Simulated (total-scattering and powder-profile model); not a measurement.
# Peak widths in the powder pattern of CsCoO₂: size and strain

CsCoO₂, orthorhombic, space group Cmce (No. 64), a = 6.055 Å, b = 12.324 Å and c = 8.199 Å (computed by DFT). The lines were simulated for Cu Kα₁ and Kα₂ radiation with everything equal but the crystallites: large ones, ones of 30 nm and 5 nm, and ones with a microstrain of 0.4 %. The left panel shows the shape that the simulation gives one line, without its neighbours; the right one shows the widths of all lines. All widths are those of the Kα₁ line alone; the Kα₂ line beside it widens the peak that is measured.

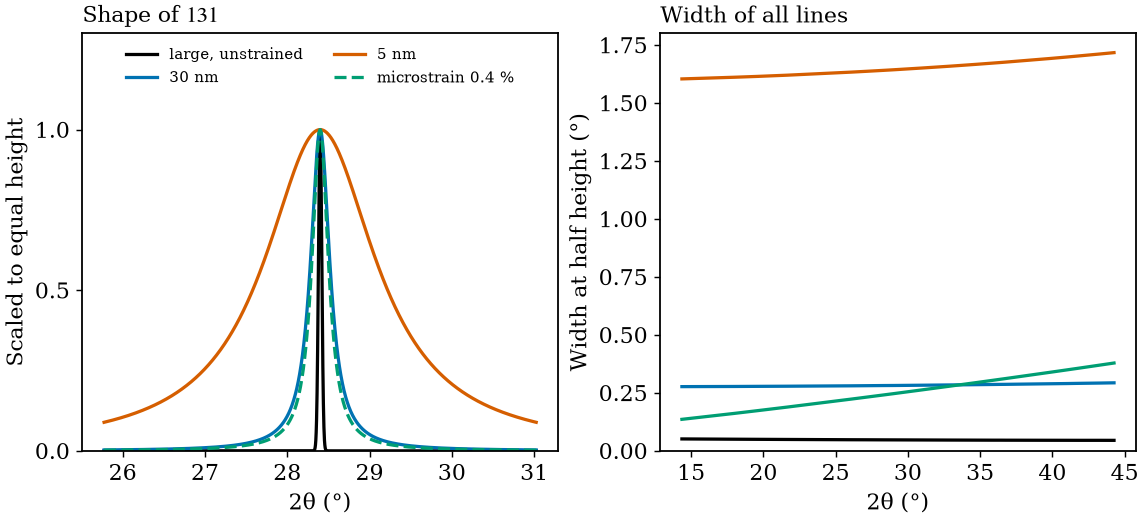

(131) at 28.4° is 0.047° wide for large, unstrained crystallites, which is the instrument's share, and 1.641° for crystallites of 5 nm. Scherrer's formula D = 0.9λ/(β cos θ), with the difference of 1.594° as β, gives 5.1 nm, close to the 5 nm put in. Microstrain, a spread of the lattice constants, broadens lines by 4ε tan θ and so acts most at high angles (0.136° to 0.379° wide over this range at 0.4 %), while the size broadens them by 1/cos θ, nearly evenly at low angles. That difference tells the two apart. The structure is taken as given: this run doesn't tell whether it is the form that the compound takes at room conditions.
